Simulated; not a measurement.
Consider AlIr (Pm-3m), space group Pm-3m.

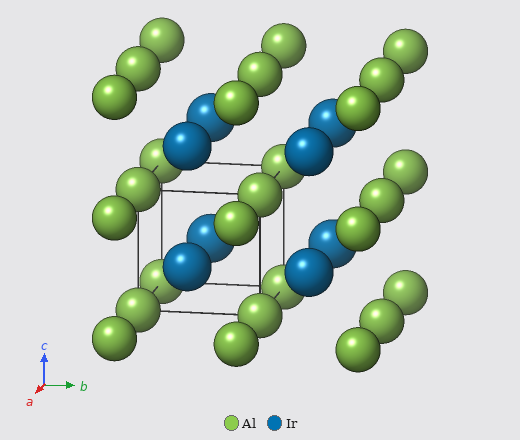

The structure (aluminium green, iridium blue). 2×2×2 cells are drawn. Some periodic images of atoms are drawn too.

```xyz
2
Lattice="3.0520 0.0000 0.0000 0.0000 3.0520 0.0000 0.0000 0.0000 3.0520" Properties=species:S:1:pos:R:3 pbc="T T T"
Al    0.0000    0.0000    0.0000
Ir    1.5260    1.5260    1.5260
```

Method: DFT BLYP, scalar-relativistic, plane waves, norm-conserving pseudopotentials. Settings: cutoff 925.187 eV, 16×16×16 k-mesh, 2×2×2 q-mesh, Methfessel-Paxton occupations, smearing width 0.2 eV. With no gap, or one that is small against the smearing, the frequencies hang on the k mesh and the smearing, most of all near Kohn anomalies. Spin-orbit coupling is left out, which can matter for the heavy elements here. A phonon run warned that its eigensolver left some bands unconverged in a pass.

Phonopy on the run's constants, 19x19x19 mesh, Gaussian sigma 3.0 cm-1. Interpolated from a 2×2×2 q mesh, rough between the solved points.

Question: What does the calculation give for the partial phonon density of states against wavenumber?

The top quarter of the spectrum is 96 % motion of Al, the lightest element. The most distinct maxima of the partial phonon density of states (Al) lie at 256 and 298 cm⁻¹, the highest at 298 cm⁻¹.

The partial phonon density of states has structure finer than the step of the table below, so its rows give means over 25 cm⁻¹, whole bins alone (the curve runs from -10 to 404 cm⁻¹). Peaks (cm⁻¹: height): Al 255.8: 0.0409, 297.5: 0.0411; Ir 91.6: 0.0435, 130.7: 0.0682.

Partial phonon density of states against wavenumber; means over each step; values in 1/cm⁻¹/cell:

```tsv
wavenumber (cm⁻¹)	Al	Ir
25	7.4e-5	6.1e-4
50	2.9e-4	0.00325
75	6.2e-4	0.0171
100	8.2e-4	0.0358
125	0.00228	0.0481
150	5.4e-4	0.0103
175	4.2e-7	7.9e-5
200	0	0
225	0.00345	1.6e-5
250	0.0323	0.00103
275	0.0274	0.00129
300	0.0332	0.00180
325	0.0116	4.1e-4
350	0.00553	8.2e-5
375	0.00193	9.0e-6
```

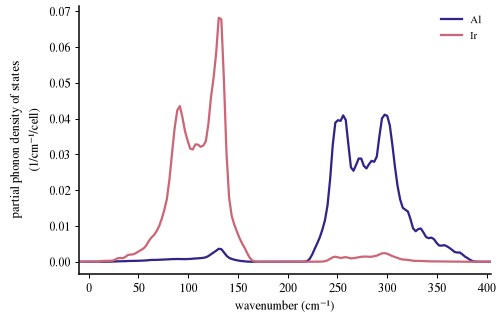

Partial phonon density of states, plotted against wavenumber.

Run time: 1.9 min on 4 threads of Arm Neoverse V2, shared host (DFPT phonons, BLYP, AlIr, 2 atoms, k-mesh 16×16×16, cutoff 925.2 eV, q-mesh 2×2×2).

[Logs are printed without paths, hosts, clocks, repeated set-up lines and the standing remarks that a program may print on its own settings, such as how far it seeks lower states.]

[Hosts, paths, dates, database ids (printed as entryN), source tags and the programs' standing remarks are cut or masked in the printed files.]
